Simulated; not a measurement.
**A series of single points on Sr**

System: Sr (1 atom in the cell).
Method: DFT PBEsol, scalar-relativistic, plane waves, PAW, no spin polarisation.

The 6 runs differ only in the geometry, by a strain of the cell at fixed fractional positions. Against run 3, the strain is εxx = −0.95 η and εyy = η. The structure derives from an entry of the Crystallography Open Database.

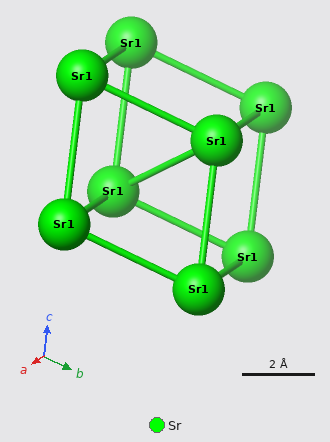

Figure 1. The structure of run 3 (ball-and-stick view of the cell of the calculation, seen slightly off an axis; atoms are numbered from 1 in the order of the input). An atom can appear more than once, as a periodic image.

**Input of run 3**
```yaml
crystal:
  lattice:
    - [-2.485625, 2.364375, 2.425]
    - [2.485625, -2.364375, 2.425]
    - [2.485625, 2.364375, -2.425]
  atoms:
    - { symbol: Sr, position: [0.0, 0.0, 0.0] }
basis:
  ecutwfc: 420
kpoints:
  mp_grid: { grid: [14, 14, 14] }
hamiltonian:
  xc: pbesol
scf:
  occupations: { method: gaussian, width: 0.15 }
output:
  forces: true
  stress: true
  eigenvalues: true
```

Command:
```bash
dft run input.yaml --threads 1 --pin off --max-ram 2560MiB --backend cpu --events-out ev --progress --plain --runs-dir out
```

Lattice vectors (Å) and fractional positions of run 3:
```
  -2.485625    2.364375    2.425000
   2.485625   -2.364375    2.425000
   2.485625    2.364375   -2.425000
Sr  0.000000  0.000000  0.000000
```

Run 5 differs from it as follows:
```diff
-    - [-2.485625, 2.364375, 2.425]
-    - [2.485625, -2.364375, 2.425]
-    - [2.485625, 2.364375, -2.425]
+    - [-2.30375, 2.54625, 2.425]
+    - [2.30375, -2.54625, 2.425]
+    - [2.30375, 2.54625, -2.425]
```

**Results, with one run withheld**

| run | strain parameter η (%) | free energy per atom, from the lowest run given (meV) | pressure (GPa) |
| --- | --- | --- | --- |
| 1 | −3.8462 | 0.41 | −1.02 |
| 2 | −1.2821 | 0.02 | −1.08 |
| 3 | 0.0000 | 0.00 | −1.10 |
| 4 | 1.2821 | 0.01 | −1.12 |
| 5 | 7.6923 | ? | ? |
| 6 | 12.8205 | 3.39 | −0.89 |

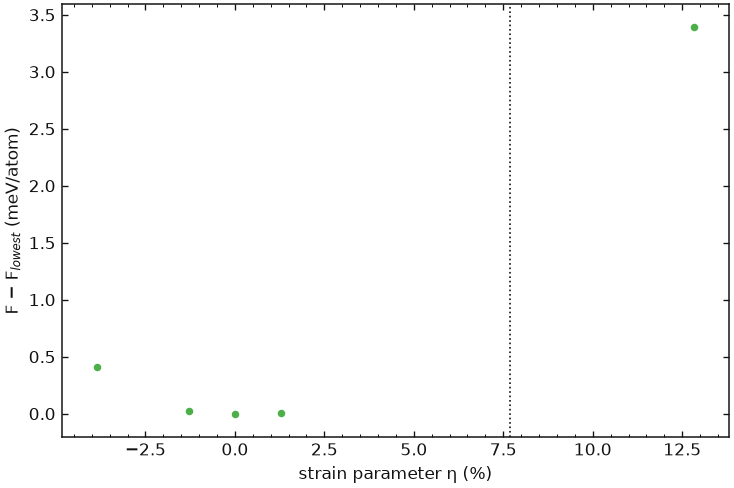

Figure 2. Free energy per atom of the runs given; the dotted line marks run 5.

Fit the runs given and predict run 5.

A cubic polynomial in the coordinate, fitted to the 5 runs given, misses them by at most 0.02 meV per atom. With x = η − 1.7949, it reads F = 0.054484 + 0.084576 x + 0.023964 x² − 0.00038062 x³ (meV per atom). At run 5 it gives 1.31 meV per atom, and the run itself gives 0.13. The fit has its minimum at η = 0.0988 %. The fit misses that run by 1.18 meV per atom.

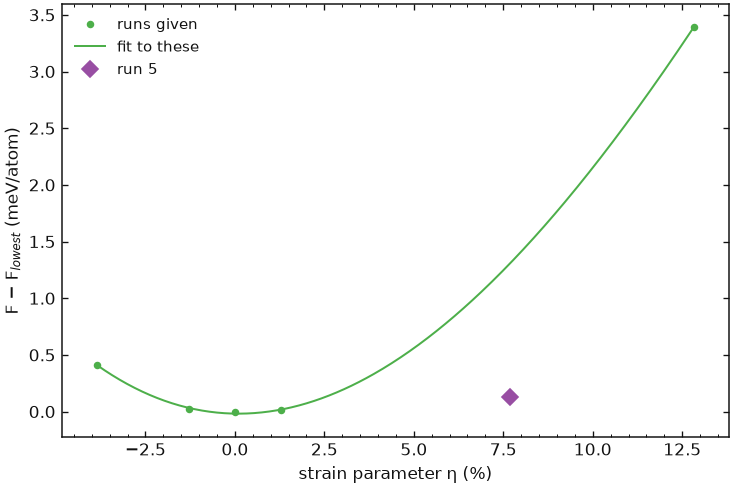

Figure 3. The fit and the withheld run.

**Output, shortened to warnings, some set-up lines, iterations and results (run 5)**
```
Basis set: ecut = 420 eV, 1083 PW (Γ), exchange–correlation on 60×60×60 points (8 copies of the dense FFT grid, shifted against one another)
Symmetry: 8 space group operations
k-points: 428 of 2744
Initial density: superposition of atomic densities (neutral atoms: chi_scale 0, normalization atom), corrected by the library's trained network
[...]
SCF iter   1: F=—  HF=-3492.193247 eV  |F-HF|=—  |Δ(HF+E_count)|=         —  Δρ=1.23e-3  dr2=4.10e-4  ethr=1.77e-3  ⟨swp⟩=6.6  Hψ=33319  notcnv=0
SCF iter   2: F=—  HF=-3492.193819 eV  |F-HF|=—  |Δ(HF+E_count)|=   5.72e-4  Δρ=5.41e-4  dr2=9.43e-5  ethr=4.10e-6  ⟨swp⟩=3.1  Hψ=10782  notcnv=0
SCF iter   3: F=—  HF=-3492.193863 eV  |F-HF|=—  |Δ(HF+E_count)|=   4.47e-5  Δρ=1.21e-4  dr2=6.19e-6  ethr=9.43e-7  ⟨swp⟩=2.0  Hψ=4586  notcnv=0
SCF iter   4: F=—  HF=-3492.193864 eV  |F-HF|=—  |Δ(HF+E_count)|=   2.95e-7  Δρ=1.83e-5  dr2=2.15e-7  ethr=6.19e-8  ⟨swp⟩=2.4  Hψ=4877  notcnv=0
SCF iter   5: F=-3492.193864 eV  HF=-3492.193864 eV  |F-HF|=1.68e-10  |Δ(HF+E_count)|=   6.21e-8  Δρ=4.19e-6  dr2=1.13e-8  ethr=2.15e-9  ⟨swp⟩=2.9  Hψ=6053  notcnv=0
SCF iter   6: F=-3492.193864 eV  HF=-3492.193864 eV  |F-HF|=4.05e-11  |Δ(HF+E_count)|=  8.47e-10  Δρ=1.15e-6  dr2=4.57e-10  ethr=1.13e-10  ⟨swp⟩=3.6  Hψ=19887  notcnv=0
SCF 1 converged in 6 iterations: F = -3492.193864 eV  dr2 = 4.57e-10
SCF converged after 6 iterations
Free energy (F): -3492.193864 eV
Harris-Foulkes:  -3492.193864 eV  (|F-HF|=4.05e-11)
Internal energy: -3492.178846 eV  (E = F + TS)
E sigma→0 (E₀):  -3492.186355 eV
Entropy (-TS):   -0.015018 eV (-15.018 meV/atom)
Fermi energy:    4.759266 eV
--- Per-component energies (eV) ---
  E_band       = -139.506407
  E_kinetic    = 240.988659
  E_local      = -781.522431  (includes V_loc(G=0)·N_el)
  E_nonlocal   = 204.226744
  E_hartree    = 198.380920
  E_xc         = -169.208669
  E_vxc        = -158.245847  (∫ρ·V_xc dr)
  E_paw        = -2644.562451  (= ΣΔE_a)
  E_vpaw       = -41.715715  (= ΣTr[D̂ρ^β])
  E_aug_tail   = -0.000001  (compensation charges beyond the density's cutoff)
  E_ewald      = -540.615965
  E_core_change = 0.134347  (= ΣΔE_core)
  E_smearing   = -0.015018  (= −TS)
  E_closure    = -0.000000  (closes the sum)
  Σ components = -3492.193864   (vs F -3492.193864, Δ=0.00e0)
--- Forces (eV/Å), atoms counted from 1 ---
  atom   1  Sr     0.00000000     0.00000000     0.00000000
  max |Σ_I F_I| component: 8.47e-33 eV/Å
--- Stress (GPa, compression-positive) ---
       -0.931748      -0.000000      -0.000000
       -0.000000      -1.072277       0.000000
       -0.000000       0.000000      -1.154276
  P = ⅓ Tr σ = -1.0528 GPa (-10.528 kbar)
```

Timing: 6 timed runs behind this (PBEsol single point) took 17 to 18 s of wall time each (median 18 s), on one thread of Arm Neoverse N1. The hosts were shared with other jobs. The program was a development build.
